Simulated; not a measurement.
# Light absorbed by a sheet of HgI₂

A sheet of HgI₂, a = 4.374 Å in the plane. Its cell was built from a single layer of CdI₂, with all Cd replaced by Hg. The run used LDA, for independent particles, on a mesh of 12 × 12 × 1 k-points, with Gaussian lines of 0.08 eV full width, widened afterwards by a Gaussian of 0.20 eV. The curve is for a free sheet in a vacuum, with light falling on it at a right angle.

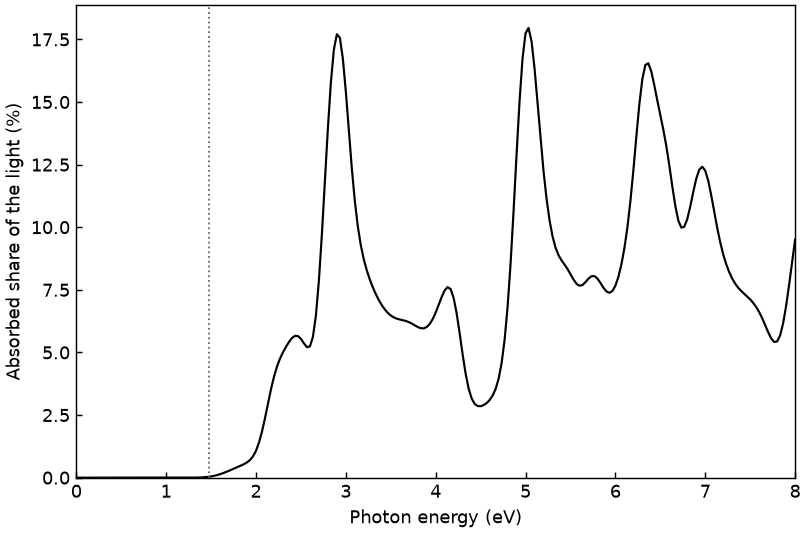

The dotted line marks the smallest vertical gap on the mesh, 1.48 eV. In the range drawn absorption is strongest at 5.0 eV, where the sheet takes up 18.0 % of the light. The first maximum lies at 2.4 eV with 5.7 %. At 2 eV it absorbs 1.1 %.

The attraction between electron and hole, which binds excitons especially strongly in sheets, is left out. Local fields are left out too. Two errors of the gap work against each other: LDA as a rule makes it too small, and leaving out spin–orbit coupling, which is sizeable for Hg and I, as a rule makes it too large. Whether the sheet is stable in this form isn't tested.

Unless a measurement is named, the values are calculated.

The run (SCF and optical response, LDA, HgI2, 3 atoms, k-mesh 7×7×1, cutoff 420 eV, dense mesh 12×12×1) took 13 s on 4 threads of AMD EPYC 9R45 (Zen 5), shared host.
